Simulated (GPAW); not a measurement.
# X-ray absorption near the Y L₃ edge of YSe beside the emission into the same level

YSe in the cubic space group Fm3̄m; a = 5.703 Å. Nearest to the absorbing atom are six Se at 2.85 Å. The Y L₃ edge was computed with LDA in GPAW, from dipole transitions into the empty bands. The core level stays filled, so the final states are those of the ground state. Each line is drawn as a Gaussian of 1.5 eV full width that widens to 3.5 eV at 25 eV.

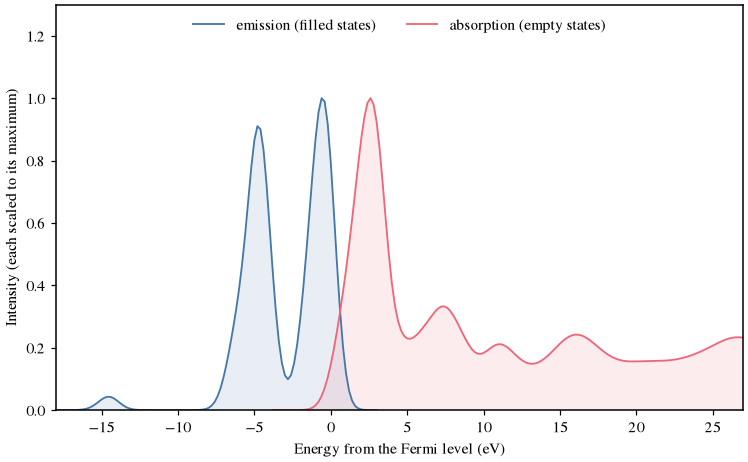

The emission is strongest 0.5 eV below the Fermi level, the absorption 2.6 eV above it. There is no gap on the mesh used, so the filled and empty parts meet. Both parts show the d and s character at the Y atom: emission that of the filled bands, absorption that of the empty ones. Such bands belong to the neighbours as well. Only the L₃ part is shown: the L₂ edge isn't added. The missing core hole would change the absorption, in the first few eV most of all.

What the underlying runs cost (GPAW, LDA, YSe, 2 atoms, cutoff 430 eV), all on 4 MPI ranks of Arm Neoverse V2, shared host:

| run | k-mesh | spectrum's k-mesh | empty bands | wall time |
| --- | --- | --- | --- | --- |
| SCF | 8×8×8 | – | – | 4.3 s |
| core-level spectrum | 10×10×10 | 8×8×8 | 36 | 21 s |
